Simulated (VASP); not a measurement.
# Band-edge properties of BeSe, part 7 of 7

Wanted: where the band edges of BeSe lie, how heavy the carriers are and how strain moves the gap. The start is a cell from a database of measured crystal structures.

VASP 6.6.1, plane waves and PAW; the level of theory is named at each step.

So far, least gap on mesh and path (eV): step 3 (bands on a dense mesh) 2.38; step 8 (bands on the mesh of the strain series) 2.38; step 10 (bands of the strained cell, strain hydrostatic -0.5 %) 2.34; step 12 (bands of the strained cell, strain hydrostatic 0.5 %) 2.41; step 16 (bands of the strained cell, strain along x 0.5 %) 2.37.

The database entry behind the starting cell differs from later determinations by our own check (about 1.3 % short), so it need not match the best structure at ambient conditions.

## Step 18: Orbitals for bands with HSE06

This step: PBE; plane waves and PAW (Be, Se) (VASP 6.6.1).

The hybrid starts from PBE orbitals, which saves many expensive cycles.

File INCAR:

```
SYSTEM = BeSe
PREC = Accurate
ENCUT = 400
EDIFF = 1E-05
NELM = 100
ISMEAR = 0
SIGMA = 0.02
LREAL = .FALSE.
ALGO = Normal
GGA = PE
NBANDS = 10
LORBIT = 11
LWAVE = .TRUE.
LCHARG = .FALSE.
KPAR = 4
```

File POSCAR:

```
BeSe
1.0
    0.0000000000      2.5350000000      2.5350000000
    2.5350000000      0.0000000000      2.5350000000
    2.5350000000      2.5350000000      0.0000000000
Be Se
1 1
Direct
    0.0000000000      0.0000000000      0.0000000000
    0.2500000000      0.2500000000      0.2500000000
```

File KPOINTS:

```
Automatic mesh
0
Gamma
6 6 6
0 0 0
```

The projector-augmented-wave data sets are Be and Se (LDA family, release 64).

On the command line:

```bash
$ mpirun -np 4 vasp_std
```

The log of the run:

```text
[banner, memory and clock lines left out]
running    4 mpi-ranks, on    1 nodes
 distrk:  each k-point on    1 cores,    4 groups
 distr:  one band on    1 cores,    1 groups

 POSCAR found type information on POSCAR BeSe
 POSCAR found :  2 types and       2 ions
|                                                                             |
|               ----> ADVICE to this user running VASP <----                  |
|                                                                             |
|     You enforced a specific xc type in the INCAR file but a different       |
|     [... a line on the potential file left out ...]
|     I HOPE YOU KNOW WHAT YOU ARE DOING!                                     |
|                                                                             |

 LDA part: xc-table for (Slater+PW92), standard interpolation
 POSCAR, INCAR and KPOINTS ok, starting setup
 FFT: planning ... GRIDC
 FFT: planning ... GRID_SOFT
 FFT: planning ... GRID
 WAVECAR not read
 entering main loop
       N       E                     dE             d eps       ncg     rms          rms(c)
DAV:   1     0.160233047160E+02    0.16023E+02   -0.32507E+03   320   0.539E+02
DAV:   2    -0.817129198447E+01   -0.24195E+02   -0.23274E+02   456   0.961E+01
DAV:   3    -0.894445606009E+01   -0.77316E+00   -0.77265E+00   374   0.186E+01
DAV:   4    -0.894698065361E+01   -0.25246E-02   -0.25245E-02   404   0.124E+00
DAV:   5    -0.894698865255E+01   -0.79989E-05   -0.79989E-05   366   0.645E-02    0.410E+00
DAV:   6    -0.883751679601E+01    0.10947E+00   -0.66262E-02   370   0.137E+00    0.252E+00
DAV:   7    -0.879735442670E+01    0.40162E-01   -0.11070E-01   372   0.182E+00    0.264E-01
DAV:   8    -0.879862646198E+01   -0.12720E-02   -0.33708E-03   364   0.379E-01    0.444E-02
DAV:   9    -0.879874695417E+01   -0.12049E-03   -0.14876E-04   410   0.759E-02    0.201E-02
DAV:  10    -0.879875944120E+01   -0.12487E-04   -0.13585E-05   368   0.225E-02    0.137E-02
DAV:  11    -0.879876270887E+01   -0.32677E-05   -0.78931E-06   352   0.174E-02
   1 F= -.87987627E+01 E0= -.87987627E+01  d E =-.277452E-22
 writing wavefunctions
```

Elapsed: 2.2 s, on 4 MPI ranks of Intel Xeon 6975P-C (Granite Rapids), shared host; peak memory 0.48 GiB; 4 s of CPU time.

Parts of OUTCAR (step 18):

```text
   k-points           NKPTS =     16   k-points in BZ     NKDIM =     16   number of bands    NBANDS=     10

   NELECT =       8.0000    total number of electrons

 E-fermi :   4.1018

 k-point     1 :       0.0000    0.0000    0.0000
  band No.  band energies     occupation
      1     -10.1184      2.00000
      2       3.9704      2.00000
      3       3.9704      2.00000
      4       3.9704      2.00000
      5       8.6487      0.00000
      6       8.9712      0.00000
      7       8.9712      0.00000
      8       8.9712      0.00000
      9      16.2170      0.00000
    ...

  Total        1.0770283      1.0770283      1.0770283     -0.0000000      0.0000000     -0.0000000
  in kB       52.9631519     52.9631519     52.9631519     -0.0000000      0.0000000     -0.0000000
  external PRESSURE =      52.9631519 kB  Pullay stress =       0.0000000 kB

  FREE ENERGIE OF THE ION-ELECTRON SYSTEM (eV)
  ---------------------------------------------------
  free  energy   TOTEN  =        -8.7987627089 eV

  energy  without entropy=       -8.7987627089  energy(sigma->0) =       -8.79876271

[... 7 parts as in an earlier step ...]

[... 10 further parts left out ...]
```

The PAW data sets were made with LDA, a small mismatch for this functional.

A gap read on the k-mesh alone can miss the band edges.

Numbers from this step:

```yaml
electronic_steps: 11
bands: 10
irreducible_k_points: 16
symmetry_operations: 24
free_energy_toten: -8.799 eV
fermi_energy: 4.102 eV
pressure: 5.296 GPa
gap_on_the_k_mesh: 2.529 eV
least_direct_gap_on_the_k_mesh: 4.678 eV
```

At this level the gap is 2.53 eV on the k-mesh of the self-consistent run, which can miss the band edges.

## Step 19: Bands with HSE06

This step: HSE06; plane waves and PAW (Be, Se) (VASP 6.6.1).

A quarter of screened exact exchange corrects much of the semilocal gap error; its cost forces a coarser mesh.

File INCAR:

```
SYSTEM = BeSe
PREC = Accurate
ENCUT = 400
EDIFF = 1E-06
NELM = 100
ISMEAR = 0
SIGMA = 0.02
LREAL = .FALSE.
ALGO = Normal
LHFCALC = .TRUE.
AEXX = 0.25
GGA = PE
HFSCREEN = 0.2
LASPH = .TRUE.
NBANDS = 10
PRECFOCK = Fast
LORBIT = 11
LWAVE = .FALSE.
LCHARG = .FALSE.
KPAR = 4
ISIF = 2
```

POSCAR is that of step 18.

KPOINTS is that of step 18.

File KPOINTS_OPT:

```
Line mode
8
Line-mode
Reciprocal
  0.00000000   0.00000000   0.00000000 GAMMA
  0.50000000   0.00000000   0.50000000 X

  0.50000000   0.00000000   0.50000000 X
  0.50000000   0.25000000   0.75000000 W

  0.50000000   0.25000000   0.75000000 W
  0.37500000   0.37500000   0.75000000 K

  0.37500000   0.37500000   0.75000000 K
  0.00000000   0.00000000   0.00000000 GAMMA

  0.00000000   0.00000000   0.00000000 GAMMA
  0.50000000   0.50000000   0.50000000 L

  0.50000000   0.50000000   0.50000000 L
  0.62500000   0.25000000   0.62500000 U

  0.62500000   0.25000000   0.62500000 U
  0.50000000   0.25000000   0.75000000 W

  0.50000000   0.25000000   0.75000000 W
  0.50000000   0.50000000   0.50000000 L

  0.50000000   0.50000000   0.50000000 L
  0.37500000   0.37500000   0.75000000 K

  0.62500000   0.25000000   0.62500000 U
  0.50000000   0.00000000   0.50000000 X
```

The WAVECAR or CHGCAR of an earlier step is read.

On the command line:

```bash
$ mpirun -np 4 vasp_std
```

The log of the run:

```text
[banner, memory and clock lines left out]
running    4 mpi-ranks, on    1 nodes
 distrk:  each k-point on    1 cores,    4 groups
 distr:  one band on    1 cores,    1 groups

 POSCAR found type information on POSCAR BeSe
 POSCAR found :  2 types and       2 ions
 [... a notice as in an earlier step ...]

 LDA part: xc-table for (Slater+PW92), standard interpolation
 found WAVECAR, reading the header
 POSCAR, INCAR and KPOINTS ok, starting setup
 FFT: planning ... GRIDC
 FFT: planning ... GRID_SOFT
 FFT: planning ... GRID
 reading WAVECAR
 the WAVECAR file was read successfully
 initial charge from wavefunction
 entering main loop
       N       E                     dE             d eps       ncg     rms          rms(c)
DAV:   1    -0.100900593717E+02   -0.10090E+02   -0.28966E-01   340   0.379E+00    0.177E+00
DAV:   2    -0.100912419167E+02   -0.11825E-02   -0.27997E-03   358   0.385E-01    0.117E+00
DAV:   3    -0.100906624976E+02    0.57942E-03   -0.37055E-04   354   0.109E-01    0.683E-01
DAV:   4    -0.100904947783E+02    0.16772E-03   -0.14322E-04   340   0.666E-02    0.388E-01
DAV:   5    -0.100904439768E+02    0.50802E-04   -0.31224E-05   370   0.345E-02    0.218E-01
DAV:   6    -0.100904273687E+02    0.16608E-04   -0.69799E-06   376   0.184E-02    0.120E-01
DAV:   7    -0.100904222002E+02    0.51685E-05   -0.21130E-06   352   0.104E-02    0.658E-02
DAV:   8    -0.100904206271E+02    0.15731E-05   -0.70128E-07   192   0.624E-03    0.359E-02
DAV:   9    -0.100904202262E+02    0.40096E-06   -0.27237E-07   182   0.411E-03
   1 F= -.10090420E+02 E0= -.10090420E+02  d E =-.292154E-27
 Start KPOINTS_OPT (optional k-point list driver)
k-point batch [1-16\80]
       N       E                     dE             ncg
DAV:   1     0.139477832432E+03   -0.33223E+04      320
DAV:   2    -0.291329368760E+03   -0.43081E+03      410
DAV:   3    -0.316134047927E+03   -0.24805E+02      476
DAV:   4    -0.316340201083E+03   -0.20615E+00      414
DAV:   5    -0.316341148892E+03   -0.94781E-03      408
DAV:   6    -0.316341151872E+03   -0.29800E-05      408
DAV:   7    -0.316341151889E+03   -0.16766E-07      376
[...]
k-point batch [65-80\80]
       N       E                     dE             ncg
DAV:   1     0.291078990527E+02   -0.46627E+04      328
DAV:   2    -0.347356198271E+03   -0.37646E+03      400
DAV:   3    -0.366952208511E+03   -0.19596E+02      432
DAV:   4    -0.367126927494E+03   -0.17472E+00      434
DAV:   5    -0.367127634629E+03   -0.70714E-03      426
DAV:   6    -0.367127636177E+03   -0.15481E-05      436
DAV:   7    -0.367127636183E+03   -0.52717E-08      400
```

Elapsed: 2.6 min, on 4 MPI ranks; peak memory 0.98 GiB.

From OUTCAR (step 19):

```text
   k-points           NKPTS =     16   k-points in BZ     NKDIM =    216   number of bands    NBANDS=     10

   NELECT =       8.0000    total number of electrons

  exchange ACFDT corr.  =         0.00000000  see jH, gK, PRB 81, 115126

 E-fermi :   3.5060

 k-point     1 :       0.0000    0.0000    0.0000
  band No.  band energies     occupation
      1     -12.0609      2.00000
      2       3.3581      2.00000
      3       3.3581      2.00000
      4       3.3581      2.00000
      5       9.1687      0.00000
      6       9.4572      0.00000
      7       9.4572      0.00000
      8       9.4572      0.00000
      9      16.9351      0.00000
    ...

  Total        0.7167907      0.7167907      0.7167907      0.0000000     -0.0000000      0.0000000
  in kB       35.2483721     35.2483721     35.2483721      0.0000000     -0.0000000      0.0000000
  external PRESSURE =      35.2483721 kB  Pullay stress =       0.0000000 kB

 POSITION                                       TOTAL-FORCE (eV/Angst)
 -----------------------------------------------------------------------------------
      0.00000      0.00000      0.00000        -0.000000      0.000000      0.000000
      1.26750      1.26750      1.26750         0.000000     -0.000000     -0.000000
 -----------------------------------------------------------------------------------
    total drift:                               -0.000000     -0.000000     -0.000000

  FREE ENERGIE OF THE ION-ELECTRON SYSTEM (eV)
  ---------------------------------------------------
  free  energy   TOTEN  =       -10.0904202262 eV

  energy  without entropy=      -10.0904202262  energy(sigma->0) =      -10.09042023

[... 7 parts as in an earlier step ...]

[... 9 further parts left out ...]
```

Numbers from this step:

```yaml
electronic_steps: 9
free_energy_toten: -10.09 eV
fermi_energy: 3.506 eV
pressure: 3.525 GPa
least_gap_on_mesh_and_path: 3.402 eV
least_direct_gap_on_mesh_and_path: 5.811 eV
```

The electronic bands at the labelled points (eV, zero at the valence-band top; v1 is the highest filled band, c1 the lowest empty one):

```csv
point,v3,v2,v1,c1,c2,c3,c4
Γ,0.00,0.00,0.00,5.81,6.10,6.10,6.10
X,-5.84,-3.04,-3.04,3.40,5.11,13.68,13.68
W,-5.06,-4.37,-3.76,7.18,8.51,8.57,9.53
K,-5.34,-4.60,-2.54,4.64,8.01,11.35,11.84
Γ,0.00,0.00,0.00,5.81,6.10,6.10,6.10
L,-6.56,-1.23,-1.23,5.53,7.08,7.08,11.35
U,-5.34,-4.60,-2.54,4.64,8.01,11.35,11.84
W,-5.06,-4.37,-3.76,7.18,8.51,8.57,9.53
L,-6.56,-1.23,-1.23,5.53,7.08,7.08,11.35
K,-5.34,-4.60,-2.54,4.64,8.01,11.35,11.84
jump to U,-5.34,-4.60,-2.54,4.64,8.01,11.35,11.84
X,-5.84,-3.04,-3.04,3.40,5.11,13.68,13.68
```

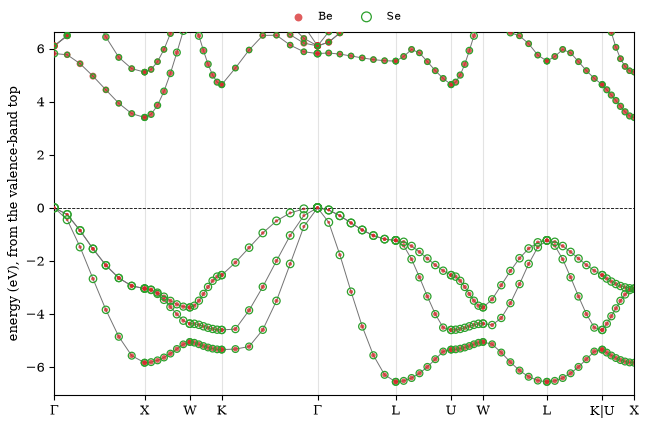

Electronic bands along the path; dots are coloured as in the legend, and their area grows with the weight.

The path shows an indirect gap of 3.40 eV (valence top at Γ, conduction bottom at X). The least direct gap is 5.81 eV.

## Step 20: Results

| Quantity | Value |
| --- | --- |
| gap, LDA | 2.38 eV |
| gap with spin-orbit coupling | 2.23 eV |
| gap, HSE06 without spin-orbit coupling | 3.40 eV |
| electron masses, over edge bands and x, y, z, with spin-orbit coupling | 0.26 to 0.83 electron masses |
| hole masses, over edge bands and x, y, z, with spin-orbit coupling | 0.27 to 0.42 electron masses |
| mean electronic dielectric constant | 6.13 |

What this shows: In this F-43m structure, which need not be the stable phase, the LDA gap is 2.38 eV and indirect; the smallest direct gap is 4.52 eV. Spin-orbit coupling changes the gap by -0.15 eV. HSE06, on a coarser mesh, gives 3.40 eV, 1.03 eV more. The two step lengths give masses within 1 % of each other, so the edges are near parabolic along x, y and z; other directions were not tested. The strain series leaves spin-orbit coupling out, which changes how the degenerate top splits under uniaxial strain, so those slopes would differ with it. Stretching all axes by 0.5 % moves the gap by +33 meV. Where a small direct gap sets a mass, a semilocal functional that makes the gap too small makes the mass too light; phonons, excitons and temperature are left out.

[Lines on the potential files, build, host, timing and source positions are cut from VASP's logs without a mark.]

[Logs are printed without paths, hosts, clocks, repeated set-up lines and the standing remarks that a program may print on its own settings, such as how far it seeks lower states.]

[Hosts, paths, dates, database ids (printed as entryN), source tags and the programs' standing remarks are cut or masked in the printed files.]

[In band tables of VASP the shares of atoms and orbitals are scaled to a sum of 1 inside the atoms' spheres.]
